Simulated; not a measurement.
# Monolayer MoSeS: surface electronic structure, part 4 of 4

How far below the vacuum do the levels of monolayer MoSeS lie, and where along the normal do they sit?

DFT, LDA, plane-wave PAW, default files, scalar-relativistic (the session's first sound run).

So far, ionisation potential, upper face (eV): step 3 (relaxation) 6.15; step 4 (bands by layer) 6.15.

## (6) With PBEsol

This step: DFT, PBEsol, plane-wave PAW, default files, scalar-relativistic.

System of this step: MoSeS. The cell holds 3 atoms: 1 S, 1 Mo and 1 Se. Cell: a = 3.253 Å, b = 3.253 Å, c = 18.207 Å, α = 90.0°, β = 90.0°, γ = 120.0°. It derives from MoSeS. How the cell was made: sheets cut from a layered crystal; 1 sheet. Regions: L1, 1 atom (1 S); L2, 1 atom (1 Mo); L3, 1 atom (1 Se). Vacuum lies along c.

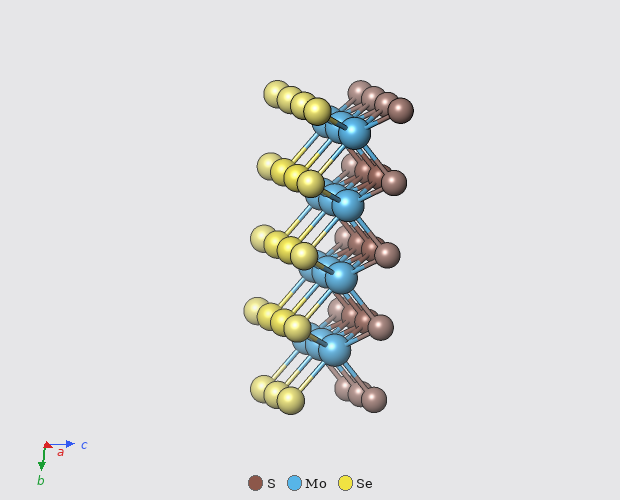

The cell of this step (sulfur brown, molybdenum blue, selenium yellow). 2×3×1 cells are drawn. Some periodic images of atoms are drawn too.

The run is repeated with PBEsol on the same cell, to see how much the levels hang on the functional.

input.yaml reads:

```yaml
crystal:
  lattice:
    - [3.2525112015, 3.0e-10, 0.0]
    - [-1.626255601, 2.8167573264, 0.0]
    - [0.0, 0.0, 18.2065315064]
  atoms:
    - { symbol: S, position: [0.3333333333, 0.6666666667, 0.586468387] }
    - { symbol: Mo, position: [0.0, 0.0, 0.504660496] }
    - { symbol: Se, position: [0.3333333333, 0.6666666667, 0.41358132] }
kpoints:
  mp_grid: { grid: [12, 12, 1] }
scf:
  occupations: { method: fermi_dirac, width: 0.02 }
  n_extra_bands: 8
hamiltonian:
  xc: pbesol
  pseudopotentials: { kind: paw }
output:
  forces: true
  write_potential: true
  volumetric_format: []
  eigenstates:
    kpoints:
      - [0.33333333, 0.33333333, 0.0]
      - [0.31666667, 0.31666667, 0.0]
      - [0.3, 0.3, 0.0]
      - [0.28333333, 0.28333333, 0.0]
      - [0.26666667, 0.26666667, 0.0]
      - [0.25, 0.25, 0.0]
      # [... 40 more points ...]
      - [0.36666667, 0.26666667, 0.0]
      - [0.35, 0.3, 0.0]
    e_range: [-8.0, 6.0]
    unfold:
      supercell_matrix: [[1, 0, 0], [0, 1, 0], [0, 0, 1]]
      layers:
        axis: 3
        edges: [0.192239, 0.435133, 0.458325, 0.541675, 0.564867, 0.807761]
efield:
  axis: 3
  dipole_correction: true
```

Started as:

```sh
> dft run input.yaml --threads 2 --pin off --max-ram 4096MiB --backend cpu --events-out ev --progress --plain --runs-dir out
```

Numbers of over 12 decimals in the logs are rounded to 6 here.

Log:

```text
[...]
Crystal: 3 atoms, lattice volume = 166.800 Å³
Basis set: ecut = 420 eV, 3325 PW (Γ), exchange–correlation on 48×48×250 points (8 copies of the dense FFT grid, shifted against one another)
Bands: 26, of which v1, the nominal top of the filled ones, is band 18 counted from 1 (17 counted from 0)
Symmetry: 6 space group operations
[...]
k-points: 19 of 144 (time reversal used)
[...]
SCF iter   1: F=—  HF=-11209.025487 eV  |F-HF|=—  |Δ(HF+E_count)|=         —  Δρ=4.40e-3  dr2=1.26e-1  ethr=1.77e-3  p=-0.059 e·Å  D=-6.39e-2 V/Å  ΔV_dip=1.16 eV  dr2_dipole=3.40e-2  V_vac-E_F(+/−)=5.58/4.41 eV  ⟨swp⟩=9.4  Hψ=2841  notcnv=0  defer=3
[...]
SCF iter   9: F=-11209.016041 eV  HF=-11209.016041 eV  |F-HF|=1.56e-8  |Δ(HF+E_count)|=   4.39e-9  Δρ=2.84e-6  dr2=6.21e-9  ethr=2.78e-10  p=-0.036 e·Å  D=-3.94e-2 V/Å  ΔV_dip=0.72 eV  dr2_dipole=4.15e-10  V_vac-E_F(+/−)=5.31/4.59 eV  ⟨swp⟩=19.1  Hψ=4227  notcnv=0
SCF 1 converged in 9 iterations: F = -11209.016041 eV  dr2 = 6.21e-9
[...]
WARN: The input density's exchange-correlation potential varies sharply where the density is thin. Do not read a vacuum level from v_tot or v_xc, or from such a field of the output density. On a cell that repeats whose density bears no net charge and no dipole along the vacuum's axis use v_es (v_loc + v_h of the components); under efield.dipole_correction with no amplitude use v_es + v_field, which holds any external [...]
SCF converged after 9 iterations
Free energy (F): -11209.016041 eV
[...]
Internal energy: -11209.016041 eV  (E = F + TS)
E sigma→0 (E₀):  -11209.016041 eV
Fermi energy:    0.799173 eV
Dipole field:    D = -0.039328 V/Å  (p = -0.036253 e·Å, saw-weighted, corrected)
Work function:   Φ+ = 5.3079 eV   Φ− = 4.5919 eV
[...]
--- Forces (eV/Å), atoms counted from 1 ---
  atom   1  S      0.00000000    -0.00000000     0.35031478
  atom   2  Mo     0.00000000    -0.00000000     0.02535247
  atom   3  Se     0.00000000    -0.00000000    -0.37567156
  max |Σ_I F_I| component: 4.31e-6 eV/Å
--- Band table (eV; the first three rows and the last of 19) ---
  k-point 0: bands = [... 14 lower, -1.7479, -1.3538, -1.3538, 0.1530, 2.8533, 2.8533, 3.2568, 3.2568, ... 4 higher]
  k-point 1: bands = [... 14 lower, -2.1102, -1.4910, -1.1240, 0.1010, 2.6620, 2.8928, 2.9890, 3.1511, ... 4 higher]
  k-point 2: bands = [... 14 lower, -2.4191, -1.7376, -1.0584, -0.1442, 2.2422, 2.6344, 2.7583, 3.4429, ... 4 higher]
  k-point 18: bands = [... 14 lower, -3.5195, -2.8576, -1.9780, -0.0501, 1.4518, 3.0058, 3.4291, 4.7213, ... 4 higher]
```

Run time: 11 s. Hardware: 2 threads of Arm Neoverse V2, shared host; peak memory 0.44 GiB.

Numbers from this step:

```yaml
free_energy: -11209.0160 eV
fermi_energy: 0.7992 eV
symmetry_operations: 6
gap_on_the_k_mesh: 1.299 eV
ionisation_potential_upper_face: 5.954 eV
upper_vacuum_level_less_the_lowest_empty_level_kohn_sham_affinity: 4.656 eV
ionisation_potential_lower_face: 5.238 eV
```

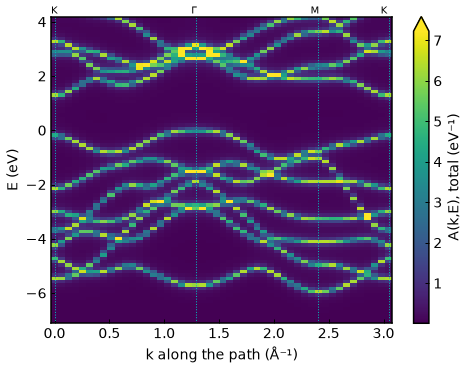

A(k,E), total over k along the path and E. Zero: valence-band maximum.

Peaks of A(k,E) at the labelled points: for each region the eleven nearest the zero at most, each over 6 % of that point's highest, and the highest may be left out; weight and spread sum the levels within three half widths or 0.3 eV, so near peaks share levels. Peaks of the spectral function, the first 40 of 108 rows:

| point | weight on | E (eV) | A (1/eV) | weight near the peak | rms spread of levels (eV) |
| --- | --- | --- | --- | --- | --- |
| K | total | -5.45 | 6.296 | 1 | 0 |
| K | total | -4.75 | 6.339 | 1 | 0 |
| K | total | -4.23 | 6.4 | 1 | 0 |
| K | total | -3.67 | 6.476 | 1 | 0 |
| K | total | -3.01 | 6.419 | 1 | 0 |
| K | total | -2.13 | 6.388 | 1 | 0 |
| K | total | -0.19 | 6.174 | 1 | 0 |
| K | total | 1.31 | 6.255 | 1 | 0 |
| K | total | 2.85 | 6.358 | 1 | 0 |
| K | total | 3.27 | 6.234 | 1 | 0 |
| K | top | -5.45 | 1.513 | 0.24 | 0 |
| K | top | -4.75 | 1.745 | 0.275 | 0 |
| K | top | -4.23 | 1.868 | 0.292 | 0 |
| K | top | -3.67 | 1.591 | 0.244 | 0 |
| K | top | -3.01 | 2.927 | 0.458 | 0 |
| K | top | -2.13 | 1.928 | 0.302 | 0 |
| K | top | -0.19 | 0.469 | 0.076 | 0 |
| K | top | 1.31 | 0.321 | 0.051 | 0 |
| K | top | 2.85 | 1.493 | 0.237 | 0 |
| K | top | 3.27 | 0.608 | 0.095 | 0 |
| K | middle | -5.45 | 1.745 | 0.278 | 0 |
| K | middle | -4.75 | 0.788 | 0.121 | 0 |
| K | middle | -4.23 | 1.565 | 0.244 | 0 |
| K | middle | -3.67 | 2.729 | 0.426 | 0 |
| K | middle | -3.01 | 0.414 | 0.061 | 0 |
| K | middle | -2.13 | 1.95 | 0.306 | 0 |
| K | middle | -0.19 | 4.634 | 0.751 | 0 |
| K | middle | 1.31 | 4.613 | 0.738 | 0 |
| K | middle | 2.85 | 2.939 | 0.459 | 0 |
| K | middle | 3.27 | 4.292 | 0.692 | 0 |
| K | bottom | -5.45 | 1.533 | 0.243 | 0 |
| K | bottom | -4.75 | 2.346 | 0.372 | 0 |
| K | bottom | -4.23 | 1.733 | 0.27 | 0 |
| K | bottom | -3.67 | 1.612 | 0.248 | 0 |
| K | bottom | -3.01 | 2.095 | 0.327 | 0 |
| K | bottom | -2.13 | 1.555 | 0.243 | 0 |
| K | bottom | -0.19 | 0.664 | 0.107 | 0 |
| K | bottom | 1.31 | 0.246 | 0.039 | 0 |
| K | bottom | 2.85 | 1.5 | 0.238 | 0 |
| K | bottom | 3.27 | 0.718 | 0.113 | 0 |

From the valence-band maximum. Table of planar mean, electrostatic potential by z:

| z (Å) | planar mean, electrostatic potential (eV) |
| --- | --- |
| 0 | 5.60 |
| 1 | 5.24 |
| 2 | 5.24 |
| 3 | 5.24 |
| 4 | 5.24 |
| 5 | 5.21 |
| 6 | 4.67 |
| 7 | -3.27 |
| 8 | -5.53 |
| 9 | -16.4 |
| 10 | -7.20 |
| 11 | -5.41 |
| 12 | 5.18 |
| 13 | 5.92 |
| 14 | 5.95 |
| 15 | 5.95 |
| 16 | 5.95 |
| 17 | 5.95 |
| 18 | 5.68 |

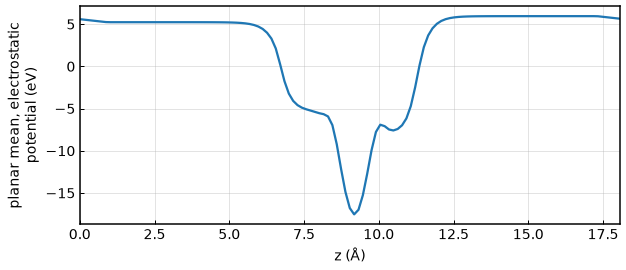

Planar mean, electrostatic potential against z.

Levels are drawn here with a half width of 0.05 eV, so heights of A(k,E) don't compare between steps with other widths.

The two runs compared:

| quantity | this run | base run | difference |
| --- | --- | --- | --- |
| ionisation potential, upper face (eV) | 5.9544 | 6.1539 | -0.200 |
| upper vacuum level less the lowest empty level (Kohn–Sham affinity) (eV) | 4.6556 | 4.8582 | -0.203 |
| gap on the k-mesh (eV) | 1.2988 | 1.2958 | 0.00305 |

The two runs differ clearly in the upper vacuum level less the lowest empty level (Kohn–Sham affinity): 4.66 eV against 4.86 eV.

## (7) Constant-energy maps

This step: DFT, LDA, plane-wave PAW, default files, scalar-relativistic.

Analysers record intensity over the zone at fixed energy, so the same weights are taken on a square grid of wave vectors.

input.yaml, the sections that differ from step 6:

```yaml
hamiltonian:
  xc: lda
  pseudopotentials: { kind: paw }
output:
  forces: true
  write_potential: true
  volumetric_format: []
  eigenstates:
    kpoints:
      - [0.2840856, -0.2620429, 0.0]
      - [0.355677, -0.2978386, 0.0]
      - [0.4272685, -0.3336343, 0.0]
      - [0.4988599, -0.36943, 0.0]
      - [-0.4295487, -0.4052258, 0.0]
      - [-0.3579572, -0.4410215, 0.0]
      # [... 113 more points ...]
      - [-0.0715914, 0.0357957, 0.0]
      - [0.0, 0.0, 0.0]
    e_range: [-3.0, 1.5]
    unfold:
      supercell_matrix: [[1, 0, 0], [0, 1, 0], [0, 0, 1]]
      layers:
        axis: 3
        edges: [0.192239, 0.435133, 0.458325, 0.541675, 0.564867, 0.807761]
# crystal, kpoints, scf, efield: as in step 6
```

Log:

```text
[...]
Crystal: 3 atoms, lattice volume = 166.800 Å³
Basis set: ecut = 420 eV, 3325 PW (Γ)
Bands: 26, of which v1, the nominal top of the filled ones, is band 18 counted from 1 (17 counted from 0)
Symmetry: 6 space group operations
[...]
k-points: 19 of 144 (time reversal used)
[...]
SCF iter   1: F=—  HF=-11098.052477 eV  |F-HF|=—  |Δ(HF+E_count)|=         —  Δρ=5.16e-3  dr2=1.49e-1  ethr=1.77e-3  p=-0.059 e·Å  D=-6.39e-2 V/Å  ΔV_dip=1.16 eV  dr2_dipole=4.04e-2  V_vac-E_F(+/−)=5.76/4.60 eV  ⟨swp⟩=9.4  Hψ=2855  notcnv=0  defer=2
[...]
SCF iter   9: F=-11098.038482 eV  HF=-11098.038482 eV  |F-HF|=4.61e-9  |Δ(HF+E_count)|=   3.93e-8  Δρ=3.44e-6  dr2=1.43e-8  ethr=2.78e-10  p=-0.036 e·Å  D=-3.88e-2 V/Å  ΔV_dip=0.71 eV  dr2_dipole=5.58e-11  V_vac-E_F(+/−)=5.51/4.80 eV  ⟨swp⟩=19.0  Hψ=4112  notcnv=0
SCF 1 converged in 9 iterations: F = -11098.038482 eV  dr2 = 1.43e-8
[...]
SCF converged after 9 iterations
Free energy (F): -11098.038482 eV
[...]
Internal energy: -11098.038482 eV  (E = F + TS)
E sigma→0 (E₀):  -11098.038482 eV
Fermi energy:    0.606197 eV
Dipole field:    D = -0.038818 V/Å  (p = -0.035783 e·Å, saw-weighted, corrected)
Work function:   Φ+ = 5.5088 eV   Φ− = 4.8020 eV
[...]
--- Forces (eV/Å), atoms counted from 1 ---
  atom   1  S      0.00000000    -0.00000000     0.09571505
  atom   2  Mo     0.00000000    -0.00000000     0.01233951
  atom   3  Se     0.00000000    -0.00000000    -0.10704953
  max |Σ_I F_I| component: 1.01e-3 eV/Å
--- Band table (eV; the first three rows and the last of 19) ---
  k-point 0: bands = [... 14 lower, -1.9391, -1.5403, -1.5403, -0.0390, 2.6612, 2.6612, 3.0533, 3.0533, ... 4 higher]
  k-point 1: bands = [... 14 lower, -2.2994, -1.6770, -1.3080, -0.0878, 2.4623, 2.6859, 2.7983, 2.9464, ... 4 higher]
  k-point 2: bands = [... 14 lower, -2.5965, -1.9228, -1.2359, -0.3263, 2.0283, 2.4265, 2.5619, 3.2444, ... 4 higher]
  k-point 18: bands = [... 14 lower, -3.6707, -3.0255, -2.1451, -0.2428, 1.2568, 2.8011, 3.2258, 4.5030, ... 4 higher]
```

Run time: 21 s. Hardware: 2 threads; peak memory 0.55 GiB; 43 s of CPU time.

Numbers from this step:

```
free energy                                                         : -11098.0385 eV
Fermi energy                                                        : 0.6062 eV
gap on the k-mesh                                                   : 1.296 eV
ionisation potential, upper face                                    : 6.154 eV
upper vacuum level less the lowest empty level (Kohn–Sham affinity) : 4.858 eV
ionisation potential, lower face                                    : 5.447 eV
```

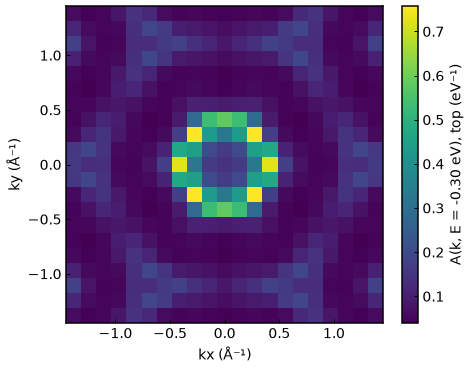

A(k, E = -0.30 eV), top over kx and ky. Zero: valence-band maximum; centre [0, 0, 0]; axes [1, 0, 0], [0, 1, 0].

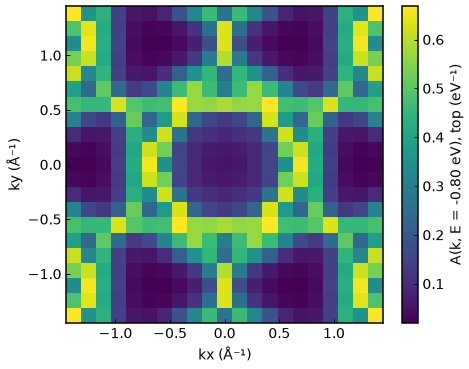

A(k, E = -0.80 eV), top over kx and ky. Zero: valence-band maximum; centre [0, 0, 0]; axes [1, 0, 0], [0, 1, 0].

Levels are drawn here with a half width of 0.15 eV, so heights of A(k,E) don't compare between steps with other widths.

In the map at -0.30 eV the intensity peaks 0.39 Å⁻¹ from the map's centre (the map runs past the first zone), and 7 % of the points pass 30 % of that peak; the grid step of 0.14 Å⁻¹ is coarse against sharp contours.

## (8) What came out

```
ionisation potential          : 6.15 eV (upper face; lower face 5.45 eV)
electron affinity (Kohn–Sham) : 4.86 eV (slab's lowest empty level against the upper vacuum)
```

What this shows: The valence top of monolayer MoSeS lies 6.15 eV (upper face; lower face 5.45 eV) below the vacuum and the lowest empty level 4.86 eV below the vacuum of the upper face. The gap on the path is indirect, from Γ to K. The scalar-relativistic gap is 0.32 eV wider than in the crystal as given, the usual direction, since the bands that disperse along the stacking narrow in few sheets; relaxation of the sheet may add to it. At 1486.7 eV the valence spectrum has its highest listed peaks within 13 eV at 0.7 eV (Mo 4d), 1.8 eV (mixed, Se 4p leading), 3.2 eV (mixed, Mo 4d leading), 3.9 eV (mixed, Mo 4d leading) and 12.5 eV (mixed, S 3s leading). The shell named is the one with most of the intensity, cross sections included, not always the one with most states there. In the main run, from 1486.7 eV towards hard X-rays the Se 4s share grows by 20 points, as its cross section falls more slowly with photon energy than those of the shells it gains on. With PBEsol, the ionisation potential moves from 6.15 to 5.95 eV. The structure comes from a computed Materials Project entry, not from a measurement. The in-plane lattice is the parent's, not this functional's own, and band edges are sensitive to such strain. The affinity uses the Kohn–Sham gap, which is too small, so the true affinity is lower and the true ionisation potential usually higher.

[Logs are printed without paths, hosts, clocks, repeated set-up lines and the standing remarks that a program may print on its own settings, such as how far it seeks lower states.]

[Hosts, paths, dates, database ids (printed as entryN), source tags and the programs' standing remarks are cut or masked in the printed files.]

[Maps of the electrostatic potential energy from the program leave out the sawtooth potential of an applied field or a dipole correction, so their vacuum need not be flat; work functions include it.]
